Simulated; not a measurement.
# Formation energy of O_i in SiO₂

An O interstitial, placed in a void with 8 neighbours (O_i) in SiO₂ (P3₁21), in a supercell of 72 atoms. The total energies were computed with r²SCAN. Zero on the horizontal axis is the valence edge.

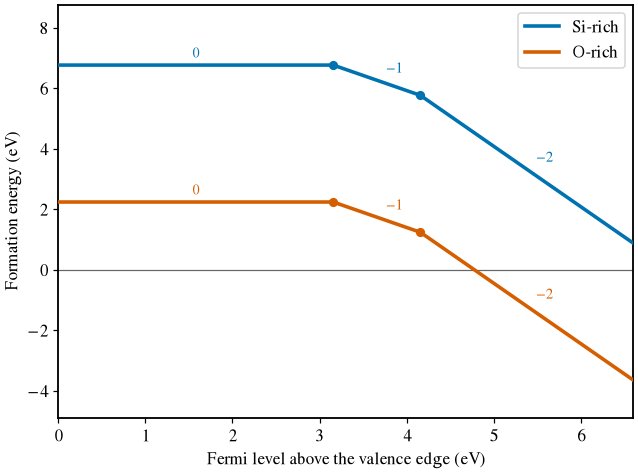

As the Fermi level rises through the gap, the lowest state goes 0 → −1 → −2. The transition levels are ε(0/−1) = 3.16 eV and ε(−1/−2) = 4.16 eV, counted from the valence edge. Going from Si-rich to O-rich conditions lowers all formation energies by 4.53 eV and leaves the transition levels where they are. Under O-rich conditions the energy falls below zero for some positions of the Fermi level, where the crystal would take up the defect by itself. Each limit is set by that element alone; where another compound of these elements is stable, the true range is narrower. Charge states from +1 to −2 were run. Only this site was run; in some charge states another one may be lower. The corrections for finite cell size reach 1.27 eV. The gap is 6.60 eV in r²SCAN, as a rule still less than the measured one.

Measured cost of this study's runs, whether or not they are used above:

| run | level | formula | atoms | charge | k-mesh | cutoff | hardware | runs | wall time |
| --- | --- | --- | --- | --- | --- | --- | --- | --- | --- |
| relaxation of atoms | r2SCAN | Si24O49 | 73 | -2 | 1×1×1 | 500 eV | 8 threads of Arm Neoverse V2, overloaded host | 1 | 9 min |
| relaxation of atoms | r2SCAN, spin-polarised | Si24O49 | 73 | -2 to +1 | 1×1×1 | 500 eV | 8 threads of Arm Neoverse V2, shared host | 4 | 3.1 to 11 min each |
| relaxation of atoms | r2SCAN | Si24O49 | 73 | 0 | 1×1×1 | 500 eV | 8 threads of Arm Neoverse V2, shared host | 1 | 5.6 min |
| relaxation of atoms and bands | r2SCAN | SiO2 | 9 | 0 | 2×2×2 | 500 eV | 8 threads of Arm Neoverse V2, shared host | 1 | 41 s |
| SCF, from a saved state | r2SCAN | Si24O49 | 73 | -2 to 0 | 2×2×2 | 500 eV | 8 threads of Arm Neoverse V2, shared host | 6 | 56 s to 2.5 min each |
| SCF and fields at the nuclei, from a saved state | r2SCAN, spin-polarised | Si24O49 | 73 | -2 to +1 | 2×2×2 | 500 eV | 8 threads of Arm Neoverse V2, shared host | 4 | 2.3 to 2.9 min each |
| SCF and bands | r2SCAN | SiO2 | 9 | 0 | 4×4×4 | 500 eV | 8 threads of Arm Neoverse V2, shared host | 1 | 24 s |
| place-levels (post-processing) | r2SCAN | Si24O49 | 73 | 0 | – | – | 8 threads of Arm Neoverse V2, shared host | 1 | 0.57 s |

Each time is that of one step. Some steps read the files of earlier runs, which need not all be listed here.
